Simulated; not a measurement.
**SiO2 (P3_121): the host for defect calculations**

Aim: the runs on the perfect crystal SiO2 (P3_121) that a defect calculation needs first.

Method: plane-wave PAW DFT, r2SCAN; relaxation of the host's cell and atoms; PAW set soft_1, in the first sound run; inputs show where later runs differ.

## (1) Set-up

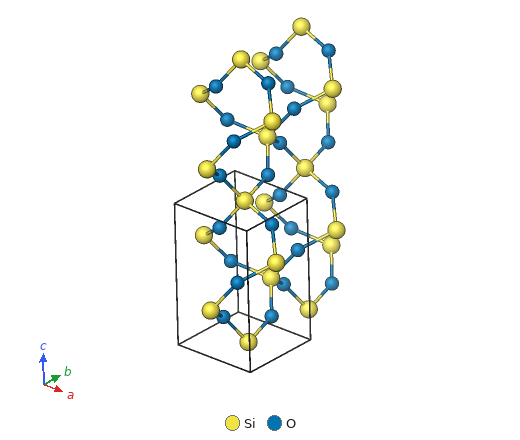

The starting structure, seen slightly off an axis (silicon yellow, oxygen blue). 1×2×2 cells are drawn. Some periodic images of atoms are drawn too.

## (2) Host cell relaxation

Cell and atoms are relaxed together, until forces and stress fall under their thresholds.

File cell/input.yaml:

```yaml
crystal:
  lattice:
    - [4.9149662, 0.0, 0.0]
    - [-2.4574831, 4.2564856, 0.0]
    - [0.0, 0.0, 5.4313011]
  atoms:
    - { symbol: Si, position: [0.53108859, 0.53108859, 0.0] }
    - { symbol: Si, position: [0.0, 0.46891141, 0.66666667] }
    - { symbol: Si, position: [0.46891141, 0.0, 0.33333333] }
    - { symbol: O, position: [0.26922311, 0.41339429, 0.78489098] }
    - { symbol: O, position: [0.58660571, 0.85582882, 0.11822431] }
    - { symbol: O, position: [0.14417118, 0.73077689, 0.45155765] }
    - { symbol: O, position: [0.41339429, 0.26922311, 0.21510902] }
    - { symbol: O, position: [0.73077689, 0.14417118, 0.54844235] }
    - { symbol: O, position: [0.85582882, 0.58660571, 0.88177569] }
basis:
  ecutwfc: 500
  xc_grid: 2
hamiltonian:
  xc: r2scan
  pseudopotentials: { kind: paw, paw: { folder: soft_1 } }
kpoints:
  mp_grid: { grid: [7, 7, 5] }
scf:
  occupations: { method: fixed }
  max_iter: 100
relax:
  f_tol: 0.005
  max_steps: 60
  cell: {}
output:
  forces: true
  stress: true
checkpoint:
  write: "../cell.run"
  compress: false
  write_wavefunctions: false
  write_every: 100000
```

Started as:

```
> dft run input.yaml --threads 8 --pin off --max-ram 22609MiB --backend cpu --events-out ev --progress --plain --runs-dir out
```

Numbers of over 12 decimals in the logs are rounded to 6 here.

What it wrote:

```text
[... repeated set-up lines and file paths are left out, and long positions are rounded to six places ...]
Engine: dft, aarch64-unknown-linux-gnu
Pseudopotentials: kind: paw
Pseudopotential: Si, paw, valence charge 4, recommended cutoff 500 eV (meta_gga), soft_1/Si.paw
Pseudopotential: O, paw, valence charge 6, recommended cutoff 500 eV (meta_gga), soft_1/O.paw
Functional definition: r2SCAN
  parameter k0 = 0.174
  parameter k1 = 0.065
  parameter a1 = 4.9479
  exchange = r2scan_x(k0 = k0, k1 = k1, a1 = a1)
  correlation = r2scan_c
Crystal: 9 atoms, lattice volume = 113.625 Å³
Basis set: ecut = 500 eV, 2869 PW (Γ), exchange–correlation on 72×72×80 points (8 copies of the dense FFT grid, shifted against one another)
Bands: 33, of which v1, the nominal top of the filled ones, is band 24 counted from 1 (23 counted from 0)
Symmetry: 6 space group operations
Space group: P3121 (ITA 152), of the structure as read, at distance tolerance 4.8e-5 Å
k-points: 32 of 245 (time reversal used)
Non-local potential: Si, projectors of the file, l = 0: 2, l = 1: 2, l = 2: 1
Non-local potential: O, projectors of the file, l = 0: 2, l = 1: 2, l = 2: 1
PAW form: soft (Blöchl's): semilocal exchange-correlation on the pseudo side does not see the compensation charge
PAW frozen core: Si, regenerated for the run's functional (the file was generated under x = pbe(κ = 0.804, μ = 0.219515), c = pbe(β = 0.066725))
PAW frozen core: O, regenerated for the run's functional (the file was generated under x = pbe(κ = 0.804, μ = 0.219515), c = pbe(β = 0.066725))
PAW one-centre angular grid: Si, 302 points (default); XC on 160 Gauss nodes
PAW one-centre angular grid: O, 302 points (default); XC on 160 Gauss nodes
Initial density: superposition of atomic densities (chi_scale 0.1, normalization cell, long waves kept (reshape's long-wave potential 0.01 eV rms))
Initial wavefunctions: pseudopotential atomic-orbital guess
Functional: x = r2scan, c = r2scan; τ floored in thin density (d = 2e-4 eV/Å³)
SCF iter   1: F=—  HF=-5343.927866 eV  |F-HF|=—  |Δ(HF+E_count)|=         —  Δρ=1.31e-1  dr2=1.77e1  dr2_τ=2.05e0  ethr=3.10e-3  ⟨swp⟩=4.9  Hψ=4572  notcnv=0  defer=183
preconditioner: auto → Resta (q_TF=auto, 2.363 Å⁻¹)  ε∞=2.6  [insulator: Δε(μ)=7.823 eV  Ē_g=19.279 eV  n_scr=22 (ndim 8)  ℏωp=24.1 eV  f_vac=0.003  ε∞_Penn≈2.6]
SCF iter   2: F=—  HF=-5339.845741 eV  |F-HF|=—  |Δ(HF+E_count)|=    4.08e0  Δρ=4.41e-2  dr2=1.05e0  dr2_τ=3.68e-1  ethr=3.10e-3  ⟨swp⟩=3.3  Hψ=2572  notcnv=0  defer=185
SCF iter   3: F=—  HF=-5340.237868 eV  |F-HF|=—  |Δ(HF+E_count)|=   3.92e-1  Δρ=2.18e-2  dr2=2.93e-1  dr2_τ=2.14e-2  ethr=2.19e-3  ⟨swp⟩=2.1  Hψ=1065  notcnv=0  defer=176
automatic band count: iteration 3 solves 32 bands in place of 33: the levels show a gap, and the empty bands left out lie too high to hold charge; the band table lists the bands solved (type scf.n_extra_bands for more)
SCF iter   4: F=—  HF=-5340.298458 eV  |F-HF|=—  |Δ(HF+E_count)|=   6.06e-2  Δρ=1.76e-3  dr2=2.01e-3  dr2_τ=2.93e-4  ethr=6.11e-4  ⟨swp⟩=4.0  Hψ=1862  notcnv=0  defer=191
SCF iter   5: F=—  HF=-5340.299863 eV  |F-HF|=—  |Δ(HF+E_count)|=   1.41e-3  Δρ=2.46e-4  dr2=8.28e-5  dr2_τ=9.84e-6  ethr=4.20e-6  ⟨swp⟩=2.7  Hψ=1650  notcnv=0  defer=191
SCF iter   6: F=—  HF=-5340.299922 eV  |F-HF|=—  |Δ(HF+E_count)|=   5.89e-5  Δρ=7.40e-5  dr2=4.79e-6  dr2_τ=5.84e-7  ethr=1.72e-7  ⟨swp⟩=2.3  Hψ=1728  notcnv=0  defer=191
SCF iter   7: F=-5340.299924 eV  HF=-5340.299924 eV  |F-HF|=4.17e-8  |Δ(HF+E_count)|=   2.44e-6  Δρ=7.72e-6  dr2=7.77e-8  dr2_τ=5.90e-9  ethr=2.08e-10  ⟨swp⟩=4.3  Hψ=4935  notcnv=0
SCF 1 converged in 7 iterations: F = -5340.299924 eV  dr2 = 7.77e-8
  greatest PAW one-centre occupation: 0.868 electrons in one spin orbital (limit 2), on the O atom at site 6 (counted from 0), in its partial waves of l = 0
relax step   1: F+E_penalty+E_count = -5340.29992437 eV  Δ(F+E_penalty+E_count) = +0.000e0 eV  max|allowed force component| = 1.631e-2 eV/Å  Δτ_max = 0.0000 Å  P = +0.058 GPa  Ω = 113.625 Å³  (7 SCF iters, dr2 threshold 1.00e-7 eV, accepted)
[... the SCF cycles and remarks between the steps are left out from here to the last step ...]
relax step   2: F+E_penalty+E_count = -5340.30012170 eV  Δ(F+E_penalty+E_count) = -1.973e-4 eV  max|allowed force component| = 1.263e-2 eV/Å  Δτ_max = 0.0006 Å  P = +0.037 GPa  Ω = 113.630 Å³  energy of the carried Pulay correction = -2.998e-6 eV  (4 SCF iters, dr2 threshold 6.68e-8 eV, accepted)
relax step   3: F+E_penalty+E_count = -5340.30034137 eV  Δ(F+E_penalty+E_count) = -2.197e-4 eV  max|allowed force component| = 2.554e-3 eV/Å  Δτ_max = 0.0014 Å  P = +0.007 GPa  Ω = 113.600 Å³  energy of the carried Pulay correction = +1.801e-5 eV  (5 SCF iters, dr2 threshold 3.09e-8 eV, accepted)
Initial wavefunctions: pseudopotential atomic-orbital guess (no wavefunctions were taken with the density)
iter 1 solved again at ethr=1.49e-7 eV; its pass at ethr=3.10e-3 eV (dr2=7.16e-5 eV) is discarded
SCF iter   1: F=—  HF=-5340.300312 eV  |F-HF|=—  |Δ(HF+E_count)|=         —  Δρ=2.15e-5  dr2=3.92e-8  dr2_τ=5.35e-8  ethr=1.49e-7  ⟨swp⟩=3.9  Hψ=7838  notcnv=0  defer=223
SCF iter   2: F=—  HF=-5340.300314 eV  |F-HF|=—  |Δ(HF+E_count)|=   2.19e-6  Δρ=1.06e-5  dr2=6.46e-9  dr2_τ=5.76e-8  ethr=8.17e-11  ⟨swp⟩=3.0  Hψ=2293  notcnv=0  defer=223
SCF iter   3: F=—  HF=-5340.300314 eV  |F-HF|=—  |Δ(HF+E_count)|=   2.52e-7  Δρ=3.83e-6  dr2=1.02e-9  dr2_τ=7.25e-9  ethr=1.35e-11  ⟨swp⟩=2.1  Hψ=1563  notcnv=0  defer=223
SCF iter   4: F=-5340.300314 eV  HF=-5340.300314 eV  |F-HF|=6.37e-11  |Δ(HF+E_count)|=   3.64e-8  Δρ=1.99e-7  dr2=3.17e-11  dr2_τ=1.28e-11  ethr=1.00e-12  ⟨swp⟩=3.6  Hψ=4427  notcnv=0
SCF 4 converged in 4 iterations: F = -5340.300314 eV  dr2 = 3.17e-11
relax step   4: F+E_penalty+E_count = -5340.30031409 eV  Δ(F+E_penalty+E_count) = +2.728e-5 eV  max|allowed force component| = 2.567e-3 eV/Å  Δτ_max = 0.0000 Å  P = +0.007 GPa  Ω = 113.600 Å³  stress off target by 1.43e-2 GPa  SCF on the basis re-selected at this cell (its energy is not comparable with the rows above)  (4 SCF iters)
basis re-selected at this cell: Δ(F+E_penalty+E_count) = +2.728e-5 eV, ΔP = +0.000 GPa vs the last step (what re-selecting the basis moved, of the pressure what is left beyond the Pulay correction that the steps carried, after the strain that the cell walked [...]
SCF converged after 4 iterations
Free energy (F): -5340.300314 eV
Harris-Foulkes:  -5340.300314 eV  (|F-HF|=6.37e-11)
Internal energy: -5340.300314 eV  (E = F + TS)
E sigma→0 (E₀):  -5340.300314 eV
Fermi energy:    2.002561 eV
--- Per-component energies (eV) ---
  E_band       = -243.266415
  E_kinetic    = 1175.341732
  E_local      = -2933.055276  (includes V_loc(G=0)·N_el)
  E_nonlocal   = 373.925185
  E_hartree    = 1076.899483
  E_xc         = -590.261771
  E_vxc        = -777.985933  (∫ρ·V_xc dr)
  E_paw        = -2550.673360  (= ΣΔE_a)
  E_vpaw       = -283.961503  (= ΣTr[D̂ρ^β])
  E_aug_tail   = 0.001724  (compensation charges beyond the density's cutoff)
  E_vtau       = 48.668742  (kinetic-family band-sum trace: ∫τ·v_τ [+ j·A + Jᵃ·Aᵃ] dr)
  E_ewald      = -1892.057084
  E_core_change = -0.420946  (= ΣΔE_core)
  E_smearing   = -0.000000  (= −TS)
  E_closure    = -0.000000  (closes the sum)
  Σ components = -5340.300314   (vs F -5340.300314, Δ=0.00e0)
--- Forces (eV/Å), atoms counted from 1 ---
  atom   1  Si     0.00015344     0.00026577    -0.00000000
  atom   2  Si     0.00015344    -0.00026577     0.00000000
  atom   3  Si    -0.00030689    -0.00000000     0.00000000
  atom   4  O     -0.00033301    -0.00256735    -0.00175789
  atom   5  O      0.00238989     0.00099528    -0.00175789
  atom   6  O     -0.00205689     0.00157207    -0.00175789
  atom   7  O     -0.00205689    -0.00157207     0.00175789
  atom   8  O      0.00238989    -0.00099528     0.00175789
  atom   9  O     -0.00033301     0.00256735     0.00175789
  max |Σ_I F_I| component: 6.02e-17 eV/Å
--- Stress (GPa, compression-positive) ---
        0.003444       0.000000      -0.000000
        0.000000       0.003444       0.000000
       -0.000000       0.000000       0.014338
  P = ⅓ Tr σ = 0.0071 GPa (0.071 kbar)
--- Relaxed structure (3 steps of the walk, 3 accepted, 1 SCFs on fresh bases) ---
  F+E_penalty+E_count = -5340.30031409 eV   max|allowed force component| = 2.567e-3 eV/Å   (the final SCF, on the basis selected at the relaxed cell)
  cell:  # Å, volume = 113.5996 Å³
    - [4.921102, 0, -5.3488269983078565e-19]
    - [-2.460551, 4.261799, 2.6744134991539282e-19]
    - [-5.910740529298038e-19, 0, 5.416535]
  atoms:
    - { symbol: Si, position: [0.531029, 0.531029, 0] }
    - { symbol: Si, position: [-2.7675502216775916e-17, 0.468971, 0.666667] }
    - { symbol: Si, position: [0.468971, 0, 0.333333] }
    - { symbol: O, position: [0.269038, 0.413213, 0.784584] }
    - { symbol: O, position: [0.586787, 0.855825, 0.117918] }
    - { symbol: O, position: [0.144175, 0.730962, 0.451251] }
    - { symbol: O, position: [0.413213, 0.269038, 0.215416] }
    - { symbol: O, position: [0.730962, 0.144175, 0.548749] }
    - { symbol: O, position: [0.855825, 0.586787, 0.882082] }
```

The job ended after 10 s (8 threads of Arm Neoverse V2, shared host; peak memory 0.58 GiB).

Step by step:

```csv
step,energy less that of the first step (eV),largest force component (eV/Å),pressure (GPa),volume (Å³)
1,0.0000,0.0163,0.06,113.63
2,-0.0002,0.0126,0.04,113.63
3,-0.0004,0.0026,0.01,113.60
4*,-0.0004,0.0026,0.01,113.60
```

Relaxation steps marked * repeat the geometry before them on a plane-wave basis chosen anew for their cell, so energy and pressure can jump there.

Forces are held to the 6 operations that the run works with; a distortion that breaks them can't arise in this run.

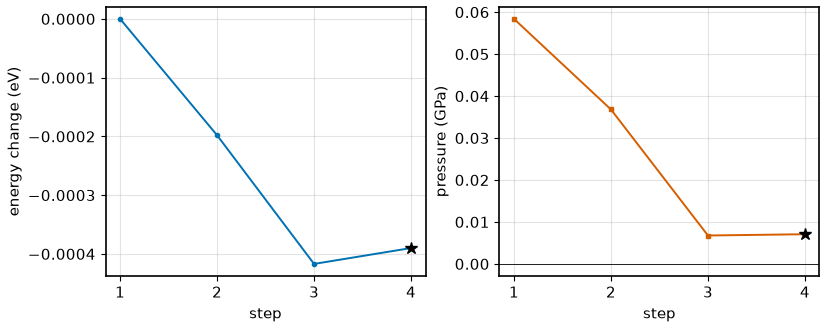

Energy and pressure along the relaxation. Stars mark steps on a basis chosen anew.

```csv
"conventional cell, symmetrised",before,after,change
a (Å),4.915,4.921,+0.1 %
b (Å),4.915,4.921,+0.1 %
c (Å),5.431,5.417,-0.3 %
volume (Å³/atom),12.63,12.62,-0.0 %
```

This step gave:

```yaml
pressure: 0.007076 GPa
```

## (3) Dielectric tensors of the host

The response to a uniform electric field gives the electronic dielectric tensor.

This step: plane-wave PAW DFPT, PBEsol; dielectric tensors, Born charges and zone-centre modes of the host; PAW set soft_1.

File eps/input.yaml:

```yaml
crystal:
  lattice:
    - [4.9211020672, 0.0, 0.0]
    - [-2.4605510336, 4.2617994048, 0.0]
    - [0.0, 0.0, 5.4165347629]
  atoms:
    - { symbol: Si, position: [0.5310287163, 0.5310287163, 0.0] }
    - { symbol: Si, position: [0.0, 0.4689712837, 0.6666666667] }
    - { symbol: Si, position: [0.4689712837, 0.0, 0.3333333333] }
    - { symbol: O, position: [0.2690380509, 0.413212997, 0.7845842363] }
    - { symbol: O, position: [0.586787003, 0.8558250538, 0.1179175696] }
    - { symbol: O, position: [0.1441749462, 0.7309619491, 0.4512509029] }
    - { symbol: O, position: [0.413212997, 0.2690380509, 0.2154157637] }
    - { symbol: O, position: [0.7309619491, 0.1441749462, 0.5487490971] }
    - { symbol: O, position: [0.8558250538, 0.586787003, 0.8820824304] }
basis:
  ecutwfc: 420
hamiltonian:
  xc: pbesol
  pseudopotentials: { kind: paw, paw: { folder: soft_1 }, xc_functional: pbe }
kpoints:
  mp_grid: { grid: [6, 6, 5] }
scf:
  occupations: { method: fixed }
  max_iter: 100
phonons:
  method: dfpt
  dielectric: true
  rigid_motions: translations
```

What it wrote:

```text
[...]
Crystal: 9 atoms, lattice volume = 113.600 Å³
Basis set: ecut = 420 eV, 2209 PW (Γ), exchange–correlation on 72×72×96 points (8 copies of the dense FFT grid, shifted against one another)
Bands: 33, of which v1, the nominal top of the filled ones, is band 24 counted from 1 (23 counted from 0)
Symmetry: 6 space group operations
k-points: 92 of 180 (irreducible under 1 space group operation, time reversal used)
[...]
SCF iter   1: F=—  HF=-5244.294558 eV  |F-HF|=—  |Δ(HF+E_count)|=         —  Δρ=1.24e-1  dr2=1.58e1  ethr=3.10e-3  ⟨swp⟩=5.0  Hψ=13148  notcnv=0  defer=552
[...]
SCF iter  10: F=-5239.863314 eV  HF=-5239.863314 eV  |F-HF|=7.28e-12  |Δ(HF+E_count)|=  2.06e-10  Δρ=6.00e-8  dr2=4.63e-12  ethr=1.00e-12  ⟨swp⟩=18.2  Hψ=23932  notcnv=0
SCF 1 converged in 10 iterations: F = -5239.863314 eV  dr2 = 4.63e-12
[...]
NSCF: frozen V_eff on 5 k-points
DFPT response loops at Γ: preconditioner auto → none (the input reference at scf.mixing.eps_inf says where Resta's filter doesn't serve); β = 0.50; Broyden in place of MSR1
SCF converged after 10 iterations
Free energy (F): -5239.863314 eV
[...]
Internal energy: -5239.863314 eV  (E = F + TS)
E sigma→0 (E₀):  -5239.863314 eV
Fermi energy:    2.386299 eV
[...]
--- Band table (eV; the first three rows and the last of 92) ---
[...]
[... further k-points left out ...]
--- Phonons (Γ-DFPT): 5 representative perturbations + reference, on 92 of 180 k-points (Σ response iterations 20) ---
  k mesh reduced under 1 symmetry operation, with k and −k counted as one. Each operation leaves every solved perturbation unchanged. A smaller set is not considered because the run solves the response to a homogeneous field
  ASR residual: 1.325e-5 → 0.000e0 eV/Å²; symmetrization residual: 2.473e-5 eV/Å²
  ASR residual per site (eV/Å²): 1.20e-5 1.20e-5 1.32e-5 9.38e-6 9.16e-6 1.12e-5 1.12e-5 9.16e-6 9.38e-6
  Γ frequencies (cm⁻¹): 0.00 0.00 0.00 103.97 103.97 196.07 242.72 242.72 332.13 336.48 369.71 369.71 420.23 420.23 443.56 465.45 686.33 686.33 769.55 787.81 787.81 1070.97 1070.97 1079.37 1086.33 1157.37 1157.37
  ε∞ (high-frequency dielectric tensor):
        2.485889    -0.000000     0.000000
       -0.000000     2.485889     0.000000
        0.000000     0.000000     2.518777
  ε⁰ (static dielectric tensor: ions relaxed, cell fixed):
        4.638122     0.000000     0.000000
        0.000000     4.638122     0.000000
        0.000000     0.000000     4.864353
  ε⁰ − ε∞ (ionic part):
        2.152234     0.000000     0.000000
        0.000000     2.152234     0.000000
        0.000000     0.000000     2.345576
  softest optical mode at Γ: 103.97 cm⁻¹; the repairs (sum rule, projections) moved no ω² at Γ by more than (3.43 cm⁻¹)²
  Born effective charges Z* (e; rows j = field, columns β = displacement):
    site 0:
         3.49994   -0.29259    0.26687
        -0.29259    3.16208   -0.15408
        -0.23073    0.13321    3.45282
    site 1:
         3.49994    0.29259   -0.26687
         0.29259    3.16208   -0.15408
         0.23073    0.13321    3.45282
    site 2:
         2.99316   -0.00000    0.00000
         0.00000    3.66886    0.30816
         0.00000   -0.26642    3.45282
    site 3:
        -2.27806   -0.08530   -0.80716
        -0.03162   -1.05295   -0.06864
        -0.81114   -0.14234   -1.72641
    site 4:
        -1.40986    0.53287    0.46302
         0.58656   -1.92115   -0.66470
         0.52884   -0.63130   -1.72641
    site 5:
        -1.30860   -0.52810    0.34414
        -0.47441   -2.02241    0.73334
         0.28230    0.77364   -1.72641
    site 6:
        -1.30860    0.52810   -0.34414
         0.47441   -2.02241    0.73334
        -0.28230    0.77364   -1.72641
    site 7:
        -1.40986   -0.53287   -0.46302
        -0.58656   -1.92115   -0.66470
        -0.52884   -0.63130   -1.72641
    site 8:
        -2.27806    0.08530    0.80716
         0.03162   -1.05295   -0.06864
         0.81114   -0.14234   -1.72641
  Z* charge neutrality: 1.896e-5 e pre-enforcement
  k-mesh period / interband length: 27.1 Å / 0.98 Å = 27.71 at k = (0.0000, 0.0000, 0.0000), direct gap 6.138 eV — 14 or more, which is no proof of convergence
  optical modes at Γ without the LO–TO term, one row a degenerate level:
      ω (cm⁻¹)  modes    IR ((D/Å)²/amu)
        103.97      2             0.0008
        196.07      1             0.0000
        242.72      2             0.4228
        332.13      1             0.0000
[...]
optical modes at Γ + LO–TO along q̂ = [1.0000, 0.0000, 0.0000]:
      ω (cm⁻¹)  modes    IR ((D/Å)²/amu)
[...]
optical modes at Γ + LO–TO along q̂ = [0.0000, 1.0000, 0.0000]:
      ω (cm⁻¹)  modes    IR ((D/Å)²/amu)
[...]
optical modes at Γ + LO–TO along q̂ = [0.0000, 0.0000, 1.0000]:
      ω (cm⁻¹)  modes    IR ((D/Å)²/amu)
[...]
360.62      1             1.0042
        369.71      2             6.4431
        420.23      2            15.3406
        443.56      1             0.0000
        517.24      1             5.1114
        686.33      2             1.3670
        782.78      1             1.9634
        787.81      2             6.6565
       1070.97      2            84.2014
       1086.33      1             0.0000
       1157.37      2             1.2945
       1238.16      1            53.1317
```

It took 56 s on 8 threads; peak memory 1.6 GiB.

The column dr2 measures how far the density is from self-consistency, as an energy; F and HF (Harris–Foulkes) agree once it is small.

Electronic dielectric tensor:

```
2.49 0.00 0.00
0.00 2.49 0.00
0.00 0.00 2.52
```

Static dielectric tensor:

```
4.64 0.00 0.00
0.00 4.64 0.00
0.00 0.00 4.86
```

The principal values of the electronic dielectric tensor are 2.49, 2.49 and 2.52. The principal values of the static dielectric tensor are 4.64, 4.64 and 4.86.

## (4) Primitive cell on a dense mesh

A dense mesh gives the host's converged energy, against which the supercell's sampling is tested.

This step: plane-wave PAW DFT, r2SCAN; single point of the host's primitive cell on a dense mesh; PAW set soft_1.

dense/input.yaml, as its differences from eps/input.yaml of step 3:

```diff
@@ -16,14 +16,11 @@
 basis:
-  ecutwfc: 420
+  ecutwfc: 500
+  xc_grid: 2
 hamiltonian:
-  xc: pbesol
-  pseudopotentials: { kind: paw, paw: { folder: soft_1 }, xc_functional: pbe }
+  xc: r2scan
+  pseudopotentials: { kind: paw, paw: { folder: soft_1 } }
 kpoints:
-  mp_grid: { grid: [6, 6, 5] }
+  mp_grid: { grid: [7, 7, 5] }
 scf:
-  occupations: { method: fixed }
-  max_iter: 100
-phonons:
-  method: dfpt
-  dielectric: true
-  rigid_motions: translations
+  occupations: { method: fermi_dirac, width: 0.01 }
+  max_iter: 80
```

What it wrote:

```text
[...]
Crystal: 9 atoms, lattice volume = 113.600 Å³
Basis set: ecut = 500 eV, 2869 PW (Γ), exchange–correlation on 72×72×80 points (8 copies of the dense FFT grid, shifted against one another)
Bands: 33, of which v1, the nominal top of the filled ones, is band 24 counted from 1 (23 counted from 0)
Symmetry: 6 space group operations
[...]
k-points: 32 of 245 (time reversal used)
[...]
SCF iter   1: F=—  HF=-5343.922930 eV  |F-HF|=—  |Δ(HF+E_count)|=         —  Δρ=1.31e-1  dr2=1.77e1  dr2_τ=2.05e0  ethr=3.10e-3  ⟨swp⟩=7.2  Hψ=5544  notcnv=0
[...]
SCF iter   7: F=-5340.300314 eV  HF=-5340.300314 eV  |F-HF|=4.27e-8  |Δ(HF+E_count)|=   2.70e-6  Δρ=6.74e-6  dr2=5.25e-8  dr2_τ=4.70e-9  ethr=2.37e-10  ⟨swp⟩=3.4  Hψ=2708  notcnv=0
SCF 1 converged in 7 iterations: F = -5340.300314 eV  dr2 = 5.25e-8
[...]
SCF converged after 7 iterations
Free energy (F): -5340.300314 eV
[...]
Internal energy: -5340.300314 eV  (E = F + TS)
E sigma→0 (E₀):  -5340.300314 eV
Fermi energy:    5.317769 eV
[...]
```

Elapsed: 3.1 s, on 8 threads; peak memory 0.54 GiB; 22 s of CPU time.

[end of part 1 of 3]

[Logs are printed without paths, hosts, clocks, repeated set-up lines and the standing remarks that a program may print on its own settings, such as how far it seeks lower states.]

[Hosts, paths, dates, database ids (printed as entryN), source tags and the programs' standing remarks are cut or masked in the printed files.]

[Runs of the host that timed out are not shown.]

[For some hosts the program warned that the k-mesh of the response run may be too coarse for force constants and the static dielectric constant; such warnings are not always shown.]
